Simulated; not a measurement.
**Geometry relaxation, with input and output: Th₂CrN₃ (part 1 of 2)**

Th₂CrN₃ (Immm, 6 atoms in the cell), computed with DFT PBE, scalar-relativistic, plane waves, PAW, spin-polarised.

The structure derives from a Materials Project entry. It belongs to a series of runs on one base structure; here: volume 14.522 Å³/atom. Figures and captions count atoms from 1; the log counts them from 0 in places.

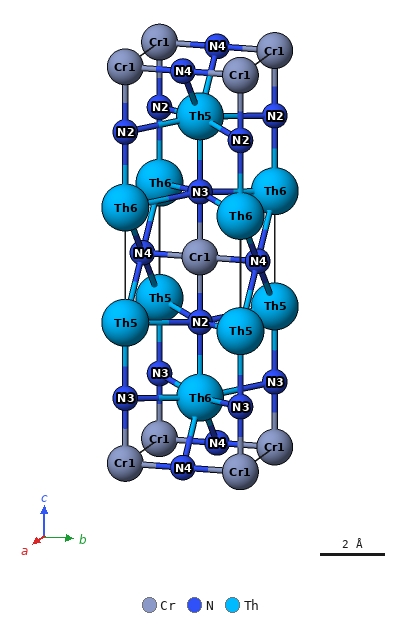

Fig. 1: The structure as given in the input (ball-and-stick view of the cell 2 times as large as that of the calculation, set on its symmetry axes, seen slightly off an axis; atoms are numbered from 1 in the order of the input).

Summary:

```json
{"quantity": "outcome", "value": "converged"}
{"quantity": "space group (tolerance 0.01 Å)", "value": "Immm (71)"}
{"quantity": "electrons treated", "value": "53"}
{"quantity": "free energy", "value": "−31005.0881 eV"}
{"quantity": "Fermi energy", "value": "16.696 eV"}
{"quantity": "gap on the k-point mesh", "value": "none (metallic)"}
{"quantity": "net moment of the cell", "value": "2.07 μB"}
{"quantity": "integrated absolute moment", "value": "2.30 μB"}
{"quantity": "pressure", "value": "0.52 GPa"}
{"quantity": "final volume", "value": "87.13 Å³"}
{"quantity": "largest force (length of the vector) at the end", "value": "0.009 eV/Å"}
{"quantity": "final cell", "value": "a = 6.931 Å, b = 6.931 Å, c = 6.931 Å, α = 150.22°, β = 148.09°, γ = 44.20°"}
{"quantity": "hardware", "value": "8 threads of Intel Xeon @ 2.60GHz (Ice Lake), 24 GiB of memory available, shared host"}
{"quantity": "wall time", "value": "21 s (CPU time 2.5 min)"}
{"quantity": "peak memory", "value": "1.2 GiB"}
```

Notes:

Spin–orbit coupling is left out, which matters for Th.

Input:
```yaml
crystal:
  lattice:
    - [-1.7807031731, 1.904909992, 6.4216349439]
    - [1.7807031731, -1.904909992, 6.4216349439]
    - [1.7807031731, 1.904909992, -6.4216349439]
  atoms:
    - { symbol: Cr, position: [0.0, 0.0, 0.0], spin: 1.76 }
    - { symbol: "N", position: [0.835715738, 0.835715738, 0.0] }
    - { symbol: "N", position: [0.164284262, 0.164284262, 0.0] }
    - { symbol: "N", position: [0.5, 0.0, 0.5] }
    - { symbol: Th, position: [0.3547136555, 0.3547136555, 0.0] }
    - { symbol: Th, position: [0.6452863445, 0.6452863445, 0.0] }
basis:
  ecutwfc: 420
  ecutrho_ratio: 4
kpoints:
  mp_grid: { grid: [10, 10, 10] }
hamiltonian:
  xc: pbe
scf:
  occupations: { method: gaussian, width: 0.05 }
output:
  forces: true
  stress: true
  eigenvalues: true
  populations: true
magnetization:
  spin_polarized: true
relax:
  f_tol: 0.01
  max_steps: 40
  cell: { stress_tol: 0.1, fix: [volume] }
```

Launch command:
```bash
dft run input.yaml --threads 8 --pin off --max-ram 12288MiB --backend cpu --events-out ev --progress --plain --runs-dir out
```

What the program printed:
```
basis.fft_grid_basis auto: the FFT boxes are laid along the combinations [[1, 0, 1], [0, 1, 1], [0, 0, 1]] of the cell's own vectors, 3.810, 3.561 and 6.931 Å long. The dense box has 27×24×48 points. Along the cell's own vectors, as sized, it would have 48×48×48, 3.56 times as many. Of the 8 symmetry operations that the crystal satisfies within crystal.symmetry.tolerance (time reversal apart; of a slab, those that keep its plane) the dense box along the cell's own vectors carries 8, and the one as laid loses 6 of those. basis.fft_grid_basis: typed keeps the cell's own vectors: state it where this run's energies or levels are differenced outside the engine with another run's, or held beside a run that keeps those vectors.
Th: projections on atomic orbitals take those of the free atom [Xe 4f14 5d10] 5f0 6s2 6p6 6d2 7s2, of charge +0.00 (hamiltonian.pseudopotentials.projection_atoms); the dataset's partial waves leave at most 9.8e-5 of an orbital's norm unspanned inside its sphere
Engine: dft, x86_64-unknown-linux-gnu
Pseudopotentials: kind: paw
Pseudopotential: Cr, paw, valence charge 14, recommended cutoff 420 eV (normal), Cr.paw
Pseudopotential: N, paw, valence charge 5, recommended cutoff 420 eV (normal), N.paw
Pseudopotential: Th, paw, valence charge 12, recommended cutoff 420 eV (normal), Th.paw
Functional definition: PBE
  parameter kappa = 0.804
  parameter beta = 0.06672455060314922
  exchange = pbe_x(kappa = kappa, mu = beta*pi^2/3)
  correlation = pbe_c(beta = beta)
Crystal: 6 atoms, lattice volume = 87.131 Å³
Basis set: ecut = 420 eV, 1707 PW (Γ), FFT grids on a1+a3, a2+a3, a3, exchange–correlation on 54×48×96 points (8 copies of the dense FFT grid, shifted against one another)
Bands: 34, of which v1, the nominal top of the filled ones, is band 27 counted from 1 (26 counted from 0)
Symmetry: 8 space group operations
Space group: Immm (ITA 71), of the structure as read, at distance tolerance 4.4e-5 Å
Magnetic group: BNS 71.533 (UNI 631), of the structure as read, at distance tolerance 4.4e-5 Å
k-points: 171 of 1000
Non-local potential: Cr, projectors of the file, l = 0: 3, l = 1: 2, l = 2: 3, l = 3: 1
Non-local potential: N, projectors of the file, l = 0: 2, l = 1: 2, l = 2: 1
Non-local potential: Th, projectors of the file, l = 0: 3, l = 1: 2, l = 2: 2, l = 3: 3
PAW form: soft (Blöchl's): semilocal exchange-correlation on the pseudo side does not see the compensation charge
PAW one-centre angular grid: Cr, 590 points (default); XC on 64 Gauss nodes
PAW one-centre angular grid: N, 110 points (default); XC on 64 Gauss nodes
PAW one-centre angular grid: Th, 590 points (default); XC on 64 Gauss nodes
Initial density: superposition of atomic densities (chi_scale 0.1, normalization cell, long waves kept (reshape's long-wave potential 0.01 eV rms))
Starting moments: Σ|m| = 1.76 μB on 1 of 6 sites
Initial wavefunctions: pseudopotential atomic-orbital guess
Functional: x = pbe(κ = 0.804, μ = 0.2195149727645171), c = pbe(β = 0.06672455060314922)
SCF iter   1: F=—  HF=-31003.796760 eV  |F-HF|=—  |Δ(HF+E_count)|=         —  Δρ=8.73e-2 (↑8.73e-2 ↓6.23e-2)  dr2=2.47e1  dr2_m=1.91e-1  M=1.543 μB ∫|m|=1.673 μB  β_m=0.30  ethr=3.10e-3  ⟨swp⟩=5.1  Hψ=42898  notcnv=0
Mixer restart at iter 1: flushing history
preconditioner: auto → Kerker (q_TF=auto, 2.511 Å⁻¹)  [metal: Δε(μ)=0.006 eV  Ē_g=12.024 eV  σ=0.050 eV  W_gap=0.07  n_scr=24 (ndim 8)  ℏωp=25.5 eV  f_vac=0.000  D(μ)=1.76/eV (n_scr^D=10)]
spin=Collinear: Kerker preconditioning applied to the charge; magnetization (m = ρ↑ − ρ↓) channel mixes plain (no charge-response kernel on spin).
SCF iter   2: F=—  HF=-31005.189129 eV  |F-HF|=—  |Δ(HF+E_count)|=    1.39e0  Δρ=1.97e-2 (↑1.97e-2 ↓1.89e-2)  dr2=1.13e0  dr2_m=4.62e-2  M=1.494 μB ∫|m|=1.654 μB  β_m=0.32  ethr=3.10e-3  ⟨swp⟩=5.5  Hψ=37162  notcnv=0  defer=816
SCF iter   3: F=—  HF=-31004.937402 eV  |F-HF|=—  |Δ(HF+E_count)|=   2.52e-1  Δρ=1.46e-2 (↑1.46e-2 ↓1.24e-2)  dr2=3.28e-1  dr2_m=2.72e-2  M=1.507 μB ∫|m|=1.670 μB  β_m=0.61  ethr=2.12e-3  ⟨swp⟩=3.7  Hψ=20637  notcnv=0  defer=756
SCF iter   4: F=—  HF=-31005.014354 eV  |F-HF|=—  |Δ(HF+E_count)|=   7.70e-2  Δρ=6.73e-3 (↑6.73e-3 ↓4.26e-3)  dr2=1.47e-1  dr2_m=2.91e-3  M=1.529 μB ∫|m|=1.703 μB  β_m=0.64  ethr=6.18e-4  ⟨swp⟩=3.8  Hψ=24036  notcnv=0  defer=775
SCF iter   5: F=—  HF=-31005.121963 eV  |F-HF|=—  |Δ(HF+E_count)|=         —  Δρ=1.91e-2 (↑1.91e-2 ↓1.45e-2)  dr2=4.58e-2  dr2_m=2.21e-1  M=2.063 μB ∫|m|=2.200 μB  β_m=1.00  ethr=2.77e-4  ⟨swp⟩=3.6  Hψ=17329  notcnv=0  defer=765
Mixer restart at iter 5: flushing history
SCF iter   6: F=—  HF=-31005.092323 eV  |F-HF|=—  |Δ(HF+E_count)|=   2.96e-2  Δρ=1.86e-3 (↑1.72e-3 ↓1.86e-3)  dr2=1.65e-2  dr2_m=6.13e-4  M=2.032 μB ∫|m|=2.234 μB  β_m=0.64  ethr=9.43e-5  ⟨swp⟩=4.5  Hψ=25942  notcnv=0  defer=792
SCF iter   7: F=—  HF=-31005.089275 eV  |F-HF|=—  |Δ(HF+E_count)|=   3.05e-3  Δρ=1.89e-3 (↑1.89e-3 ↓1.07e-3)  dr2=1.16e-2  dr2_m=1.27e-3  M=2.055 μB ∫|m|=2.267 μB  β_m=0.82  ethr=3.12e-5  ⟨swp⟩=2.4  Hψ=19541  notcnv=0  defer=795
SCF iter   8: F=—  HF=-31005.087091 eV  |F-HF|=—  |Δ(HF+E_count)|=   2.18e-3  Δρ=1.24e-3 (↑9.67e-4 ↓1.24e-3)  dr2=3.54e-3  dr2_m=6.86e-5  M=2.051 μB ∫|m|=2.275 μB  β_m=0.81  ethr=2.18e-5  ⟨swp⟩=2.9  Hψ=17080  notcnv=0  defer=800
SCF iter   9: F=—  HF=-31005.088309 eV  |F-HF|=—  |Δ(HF+E_count)|=   1.22e-3  Δρ=5.71e-4 (↑5.71e-4 ↓3.81e-4)  dr2=3.61e-4  dr2_m=8.21e-5  M=2.064 μB ∫|m|=2.295 μB  β_m=0.81  ethr=6.68e-6  ⟨swp⟩=2.2  Hψ=22251  notcnv=0  defer=800
SCF iter  10: F=—  HF=-31005.088194 eV  |F-HF|=—  |Δ(HF+E_count)|=   1.15e-4  Δρ=3.39e-4 (↑1.78e-4 ↓3.39e-4)  dr2=2.79e-4  dr2_m=1.02e-5  M=2.065 μB ∫|m|=2.296 μB  β_m=0.80  ethr=6.81e-7  ⟨swp⟩=2.1  Hψ=20936  notcnv=0  defer=798
SCF iter  11: F=—  HF=-31005.088187 eV  |F-HF|=—  |Δ(HF+E_count)|=   6.95e-6  Δρ=2.32e-4 (↑2.32e-4 ↓5.85e-5)  dr2=5.34e-5  dr2_m=1.26e-5  M=2.066 μB ∫|m|=2.298 μB  β_m=0.90  ethr=5.26e-7  ⟨swp⟩=2.0  Hψ=16382  notcnv=0  defer=797
SCF iter  12: F=—  HF=-31005.088091 eV  |F-HF|=—  |Δ(HF+E_count)|=   9.62e-5  Δρ=7.25e-5 (↑7.25e-5 ↓3.21e-5)  dr2=6.12e-6  dr2_m=1.23e-6  M=2.066 μB ∫|m|=2.298 μB  β_m=0.83  ethr=1.01e-7  ⟨swp⟩=2.0  Hψ=14178  notcnv=0  defer=796
SCF iter  13: F=—  HF=-31005.088091 eV  |F-HF|=—  |Δ(HF+E_count)|=   4.00e-7  Δρ=1.83e-5 (↑1.83e-5 ↓1.09e-5)  dr2=3.94e-7  dr2_m=9.78e-8  M=2.066 μB ∫|m|=2.299 μB  β_m=0.75  ethr=1.15e-8  ⟨swp⟩=2.0  Hψ=15481  notcnv=0  defer=796
SCF iter  14: F=—  HF=-31005.088091 eV  |F-HF|=—  |Δ(HF+E_count)|=   5.74e-8  Δρ=2.47e-6 (↑2.47e-6 ↓2.10e-6)  dr2=2.52e-8  dr2_m=1.39e-9  M=2.066 μB ∫|m|=2.299 μB  β_m=0.87  ethr=7.43e-10  ⟨swp⟩=2.0  Hψ=19715  notcnv=0  defer=796
iter 15 did not close the SCF: its close was put off until two iterations running show no level that it waits for move by more than its bar (scf_convergence_deferred on its scf_iter line)
SCF iter  15: F=-31005.088091 eV  HF=-31005.088091 eV  |F-HF|=1.77e-8  |Δ(HF+E_count)|=   3.11e-9  Δρ=2.25e-6 (↑2.25e-6 ↓1.31e-6)  dr2=1.94e-8  dr2_m=2.02e-10  M=2.066 μB ∫|m|=2.299 μB  β_m=0.94  ethr=4.75e-11  ⟨swp⟩=13.1  Hψ=56782  notcnv=0
iter 16 did not close the SCF: its close was put off until two iterations running show no level that it waits for move by more than its bar (scf_convergence_deferred on its scf_iter line)
SCF iter  16: F=-31005.088091 eV  HF=-31005.088091 eV  |F-HF|=1.46e-9  |Δ(HF+E_count)|=   1.25e-9  Δρ=6.14e-7 (↑6.14e-7 ↓4.45e-7)  dr2=1.55e-9  dr2_m=8.80e-12  M=2.066 μB ∫|m|=2.299 μB  β_m=0.97  ethr=3.65e-11  ⟨swp⟩=1.8  Hψ=27253  notcnv=0
iter 17 did not close the SCF: its close was put off until two iterations running show no level that it waits for move by more than its bar (scf_convergence_deferred on its scf_iter line)
SCF iter  17: F=-31005.088091 eV  HF=-31005.088091 eV  |F-HF|=2.55e-11  |Δ(HF+E_count)|=  1.13e-10  Δρ=1.05e-7 (↑1.05e-7 ↓3.18e-8)  dr2=1.12e-11  dr2_m=2.16e-12  M=2.066 μB ∫|m|=2.299 μB  β_m=0.98  ethr=2.93e-12  ⟨swp⟩=1.1  Hψ=26312  notcnv=0
SCF iter  18: F=-31005.088091 eV  HF=-31005.088091 eV  |F-HF|=3.64e-12  |Δ(HF+E_count)|=    0.00e0  Δρ=2.73e-8 (↑2.03e-8 ↓2.73e-8)  dr2=2.78e-12  dr2_m=3.64e-14  M=2.066 μB ∫|m|=2.299 μB  ethr=1.00e-12  ⟨swp⟩=1.0  Hψ=24629  notcnv=0
SCF 1 converged in 18 iterations: F = -31005.088091 eV  dr2 = 2.78e-12
  greatest PAW one-centre occupation: 1.000 electrons in one spin orbital (limit 2), on the Cr atom at site 0 (counted from 0), in its partial waves of l = 0
relax step   1: F+E_penalty+E_count = -31005.08809058 eV  Δ(F+E_penalty+E_count) = +0.000e0 eV  max|allowed force component| = 8.937e-3 eV/Å  Δτ_max = 0.0000 Å  P = +0.515 GPa  Ω = 87.131 Å³  fix = [volume]  reactions: volume +0.515 GPa  (18 SCF iters, dr2 threshold 1.00e-7 eV, accepted)
Initial density: handed on by an earlier stage of this run
Starting moments: Σ|m| = 1.76 μB on 1 of 6 sites; this step starts from the density that it was given
Initial wavefunctions: pseudopotential atomic-orbital guess (no wavefunctions were taken with the density)
iter 1 solved again at ethr=1.34e-7 eV; its pass at ethr=3.10e-3 eV (dr2=7.11e-5 eV) is discarded
SCF iter   1: F=—  HF=-31005.088089 eV  |F-HF|=—  |Δ(HF+E_count)|=         —  Δρ=3.03e-7 (↑2.40e-7 ↓3.03e-7)  dr2=1.52e-10  dr2_m=6.15e-12  M=2.066 μB ∫|m|=2.299 μB  β_m=0.65  ethr=1.34e-7  ⟨swp⟩=3.9  Hψ=81173  notcnv=0
eigensolver tolerance schedule: the retry pair's looser diagonalisation over-reported the residual by 469272.79 of it (diagonalisation noise at an unbounded share of the residual, at the tolerance the schedule requests for it); recorded, not acted on — ethr = c·dr2/N_el stays at c = 1.0e-1
preconditioner: auto → Kerker (q_TF=auto, 2.511 Å⁻¹)  [metal: Δε(μ)=0.002 eV  Ē_g=10.720 eV  σ=0.050 eV  W_gap=0.02  n_scr=24 (ndim 8)  ℏωp=25.5 eV  f_vac=0.000  D(μ)=2.13/eV (n_scr^D=12)]
spin=Collinear: Kerker preconditioning applied to the charge; magnetization (m = ρ↑ − ρ↓) channel mixes plain (no charge-response kernel on spin).
SCF iter   2: F=—  HF=-31005.088091 eV  |F-HF|=—  |Δ(HF+E_count)|=   1.09e-6  Δρ=2.76e-7 (↑2.69e-7 ↓2.76e-7)  dr2=2.03e-10  dr2_m=6.46e-12  M=2.066 μB ∫|m|=2.299 μB  β_m=0.30  ethr=1.00e-12  ⟨swp⟩=4.2  Hψ=35974  notcnv=0
SCF iter   3: F=-31005.088091 eV  HF=-31005.088091 eV  |F-HF|=3.64e-11  |Δ(HF+E_count)|=  1.09e-11  Δρ=1.37e-7 (↑1.18e-7 ↓1.37e-7)  dr2=4.16e-11  dr2_m=8.34e-13  M=2.066 μB ∫|m|=2.299 μB  ethr=1.00e-12  ⟨swp⟩=6.2  Hψ=41433  notcnv=0
SCF 2 converged in 3 iterations: F = -31005.088091 eV  dr2 = 4.16e-11
relax step   2: F+E_penalty+E_count = -31005.08809058 eV  Δ(F+E_penalty+E_count) = +2.910e-11 eV  max|allowed force component| = 8.936e-3 eV/Å  Δτ_max = 0.0000 Å  P = +0.515 GPa  Ω = 87.131 Å³  fix = [volume]  reactions: volume +0.515 GPa  stress off target by 9.90e-2 GPa on what of the cell is left free  SCF on the basis re-selected at this cell (its energy is not comparable with the rows above)  (3 SCF iters)
```
